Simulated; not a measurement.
# Charge state 0 of V_O (site 1) in HfO2 (P2_1/c), part 2 of 2

One charge state (0) of a vacancy in HfO2 (P2_1/c), run in a cell of 96 host atoms with 1 O taken out.

Plane-wave PAW DFT, r2SCAN; relaxation and single points of a defect supercell.

So far: Starting point; Relaxing the atoms, r2SCAN.

## 3. Single point

Level of this step: plane-wave PAW DFT, r2SCAN; single point of a neutral defect supercell on the structure relaxed with r2SCAN; PAW set soft_1.

Defect states can disperse in a cell of this size, so the energy is taken again at a 2×2×2 shifted mesh, on the relaxed structure. This run also reports how far each state near the gap is spread.

The sampling is now a 2×2×2 shifted mesh.

q0.point/input.yaml

```yaml
crystal:
  checkpoint: "../q0.relax.run"
  host: checkpoint
basis:
  ecutwfc: 500
  xc_grid: 2
hamiltonian:
  xc: r2scan
  pseudopotentials: { kind: paw, paw: { folder: soft_1 } }
kpoints:
  mp_grid: { grid: [2, 2, 2], shift: [0.5, 0.5, 0.5] }
scf:
  occupations: { method: fermi_dirac, width: 0.01 }
  max_iter: 80
output:
  forces: true
  eigenvalues: true
  charged_corrections:
    epsilon: [[5.04, 0.0, 0.14], [0.0, 5.07, 0.0], [0.14, 0.0, 4.75]]
    static_epsilon: [[20.65, 0.0, 1.35], [0.0, 18.84, 0.0], [1.35, 0.0, 15.26]]
    defect_position: [0.534971, 0.583262, 0.422132]
  eigenstates: { localisation: true }
  populations: true
  band_densities: [{ bands: [v1, v1] }, { bands: [c1, c1] }]
  write_density: true
  write_potential: true
  volumetric_format: npy
  elf: true
checkpoint:
  read: "../q0.relax.run"
  write: "../q0.point.run"
  compress: false
  write_wavefunctions: false
  write_every: 100000
```

Run with:

```bash
$ dft run input.yaml --threads 10 --pin off --max-ram 37683MiB --backend cuda --events-out ev --progress --plain --runs-dir out
```

Numbers of over 12 decimals in the logs are rounded to 6 here.

The log of the run:

```text
[...]
crystal.checkpoint: the structure is that of <dir>, a `relax` run, at its step 6: its result, under r2scan at a charge of 0 e; 95 atoms read, 0 with a starting moment; crystal.structure_sha256 for this input is
[...]
GPU FFT provider: cuFFT
GPU libraries: cuBLAS 13.8.2, cuFFT 12.4.0, cuSOLVER 12.3.4
Crystal: 95 atoms, lattice volume = 1107.655 Å³
Basis set: ecut = 500 eV, 28081 PW (Γ), exchange–correlation on 150×160×160 points (8 copies of the dense FFT grid, shifted against one another)
Bands: 726, of which v1, the nominal top of the filled ones, is band 605 counted from 1 (604 counted from 0)
Symmetry: 1 space group operations
[...]
k-points: 4 of 8 (time reversal used)
[...]
Stability of the state it starts from, as read at its close in the unpolarized treatment: not read negative (Ritz values of 1 − χ₀K, real part plus size of imaginary part, from 1.0 to 1.3, by its mixing steps under no symmetry)
[...]
GPU buffer pool allocated for 480000 grid points (all kernels)
[...]
SCF iter   4: F=-539496.247868 eV  HF=-539496.247868 eV  |F-HF|=5.22e-8  |Δ(HF+E_count)|=   1.25e-7  Δρ=3.03e-6  dr2=9.58e-8  dr2_τ=5.79e-9  ethr=8.26e-12  ⟨swp⟩=8.0  Hψ=20562  notcnv=0
SCF 1 converged in 4 iterations: F = -539496.247868 eV  dr2 = 9.58e-8
[...]
SCF converged after 4 iterations
Free energy (F): -539496.247868 eV
[...]
Internal energy: -539496.247868 eV  (E = F + TS)
E sigma→0 (E₀):  -539496.247868 eV
Fermi energy:    16.323824 eV
[...]
--- Forces (eV/Å), atoms counted from 1 ---
  atom   1  Hf    -0.00512504    -0.00934808    -0.00521988
  atom   2  Hf    -0.01169386    -0.00175768    -0.01669200
  [... 8 atoms left out ...]
  atom  11  O     -0.00095722     0.00803088     0.00518476
  [... 10 atoms left out ...]
  atom  22  O      0.00609262     0.01310149    -0.00598687
  [... 7 atoms left out ...]
  atom  30  O      0.01078610    -0.00747696    -0.00001815
  [... 4 atoms left out ...]
  atom  35  O      0.00443662    -0.00750828     0.00467477
  [... 37 atoms left out ...]
  atom  73  Hf     0.00083094     0.01414248    -0.00212131
  [... 7 atoms left out ...]
  atom  81  O     -0.00344050    -0.00246451     0.01197082
  [... 5 atoms left out ...]
  atom  87  Hf    -0.00159763    -0.00721133     0.00901471
  [... 2 atoms left out ...]
  atom  90  O     -0.01127991    -0.00366984    -0.00029101
  [... 1 atom left out ...]
  atom  92  O      0.00921137    -0.00875944    -0.02240458
  [... 3 atoms left out ...]
  max |Σ_I F_I| component: 2.98e-3 eV/Å
--- Band table (eV) ---
[...]
[... further k-points left out ...]
--- Löwdin populations: 95 sites ---
  site symbol       q [e]
     0     Hf     24.4965
     1     Hf     24.6966
  [... 8 atoms left out ...]
    10      O      6.6767
  [... 10 atoms left out ...]
    21      O      6.6625
  [... 7 atoms left out ...]
    29      O      6.7211
  [... 4 atoms left out ...]
    34      O      6.6758
  [... 37 atoms left out ...]
    72     Hf     24.6992
  [... 7 atoms left out ...]
    80      O      6.6724
  [... 5 atoms left out ...]
    86     Hf     24.7201
  [... 2 atoms left out ...]
    89      O      6.7040
  [... 1 atom left out ...]
    91      O      6.6715
  [... 3 atoms left out ...]
  spilling = 0.002755 (of n_electrons = 1210.000000)
--- Band densities, each state counted as filled ---
  window                                       electrons  max residual (eV)  cut levels
  bands: [v1, v1]                               2.000000             1.1e-9           0
  bands: [c1, c1]                               2.000000             5.2e-5           0
```

Wall time 12 s (1 × NVIDIA H100 80GB HBM3 with 10 threads of AMD EPYC 7R13 (Zen 3), shared host); peak memory 4 GiB; 62 s of CPU time.

The column dr2 measures how far the density is from self-consistency, as an energy; F and HF (Harris–Foulkes) agree once it is small.

Under r2SCAN at a 2×2×2 shifted mesh the largest force component on this structure is 0.02 eV/Å.

From eigenstates.tsv, first k-point; energies on the run's zero. The participation number counts the atoms that a state is spread over, of 95; bands count from 0.

```
spin  band  energy (eV)  occupation  participation  largest share on  share
both   599       12.057        2.00           42.6               O57   0.04
both   600       12.133        2.00           60.1               O69   0.03
both   601       12.169        2.00           34.9               O94   0.04
both   602       12.309        2.00           17.9               O72   0.10
both   603       12.418        2.00           20.4               O12   0.06
both   604       15.440        2.00            6.9              Hf73   0.23
both   605       17.246        0.00           28.3              Hf73   0.14
both   606       17.301        0.00           63.5              Hf73   0.03
both   607       17.417        0.00           53.7              Hf73   0.06
both   608       17.504        0.00           51.7               Hf2   0.07
both   609       17.649        0.00           61.8               Hf2   0.04
```

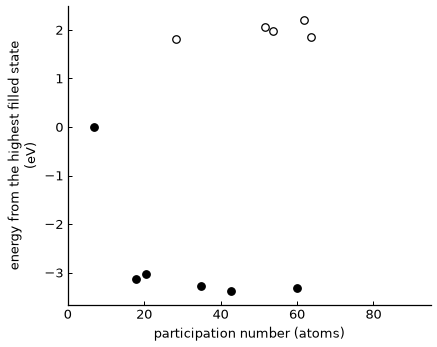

States next to the filling edge at the first k-point: energy against spread. Filled marks are occupied, open marks empty.

Under r2SCAN at the first k-point of a 2×2×2 shifted mesh, the highest filled state is spread over 7 of 95 atoms, and the lowest empty one, 1.81 eV above it, is spread over 28 of 95 atoms.

Löwdin populations of the atoms near the centre, and their excess over far atoms of the same element, which can also hold differences between inequivalent host sites (the log counts sites from 0):

```
atom  distance from the centre (Å)  electrons  excess
Hf73                          1.98     24.699   0.205
 Hf2                          2.02     24.697   0.202
Hf87                          2.13     24.720   0.226
 O90                          2.48      6.704   0.004
 O22                          2.52      6.662  -0.038
 O81                          2.71      6.672  -0.028
 O92                          2.78      6.672  -0.029
 O35                          2.78      6.676  -0.024
```

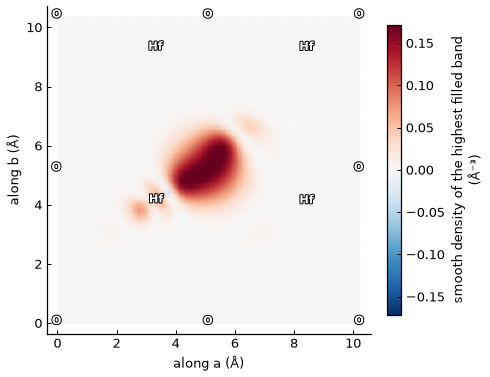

Smooth density of the highest filled band in the ab plane at fractional z = 0.422, through the centre, with atoms of Hf and O within 0.45 Å of it.

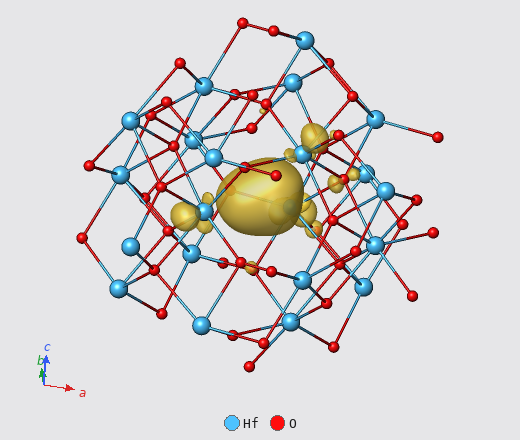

Surface of smooth density of the highest filled band = 0.057 Å⁻³, which holds about 50 % of the integral of its size. Atoms within 5.5 Å of the centre are drawn.

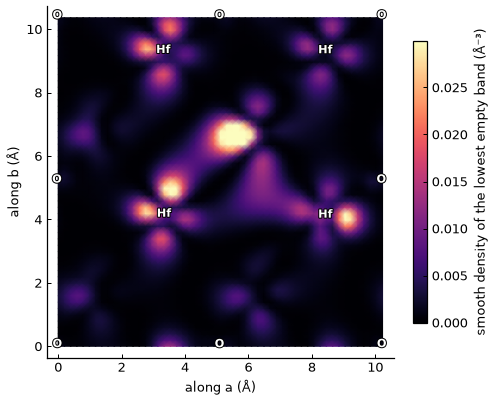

Smooth density of the lowest empty band in the ab plane at fractional z = 0.422, through the centre, with atoms of Hf and O within 0.45 Å of it.

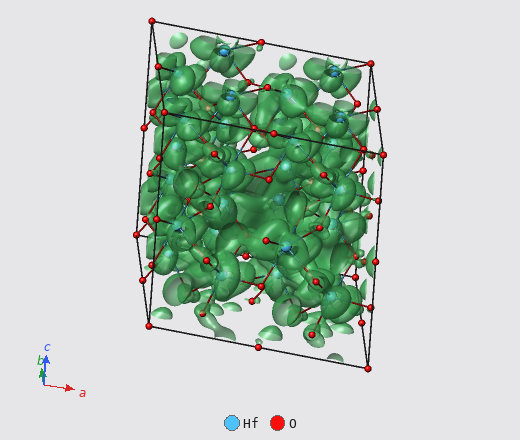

Surface of smooth density of the lowest empty band = 0.0022 Å⁻³, which holds about 70 % of the integral of its size. Bonds to atoms that aren't drawn are left out.

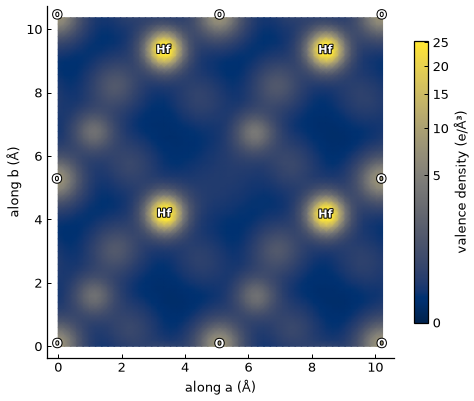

Valence density in the ab plane at fractional z = 0.422, through the centre, with atoms of Hf and O within 0.45 Å of it. It is the smooth field of the valence electrons, not physical close to the nuclei. The colour scale is stretched toward low values.

## 4. Outcome

```yaml
charge: 0
total_moment: none, the run has no spin polarisation
energy_gained_in_the_first_finished_relaxation_of_this_state_as_set_up: 2.16 eV, from the randomly displaced start
largest_displacement_from_the_ideal_sites: 0.08 Å
atoms_nearest_to_the_centre: Hf 1.98, Hf 2.02, Hf 2.13, O 2.48, O 2.52, O 2.71 Å
highest_filled_state_at_the_first_k_point: spread over 7 of 95 atoms
lowest_empty_state_at_the_first_k_point: 1.81 eV above it, spread over 28 of 95 atoms
```

**Reading.** At charge 0 the cell relaxes by 2.16 eV from its start (a figure that depends in part on that start) in its first finished relaxation; after the last one (r2SCAN) atoms stand up to 0.08 Å from the ideal sites; at the first k-point the highest filled state is spread over 7 of 95 atoms and the lowest empty one lies 1.81 eV above it. place-levels (r2SCAN) holds charge 0 at 0 μB, and puts (+1/0) at 3.38 eV and (0/−1) at 4.58 eV above the valence top, with a gap of 4.60 eV. The energy fell by 2.161 eV from the randomly displaced start; against the sites as typed, O81 ends farthest off, by 0.08 Å, once the mean shift is taken out. What this leaves open: r2SCAN makes the gap too small and tends to spread out bound carriers; spin–orbit coupling, which can matter with heavy atoms, is left out.

[Logs are printed without paths, hosts, clocks, repeated set-up lines and the standing remarks that a program may print on its own settings, such as how far it seeks lower states.]

[Hosts, paths, dates, database ids (printed as entryN), source tags and the programs' standing remarks are cut or masked in the printed files.]

[A defect's name tells the site on which it was built; relaxed atoms can leave that site.]

[For some hosts the program warned that the k-mesh of the response run may be too coarse for force constants and the static dielectric constant; such warnings are not shown here.]
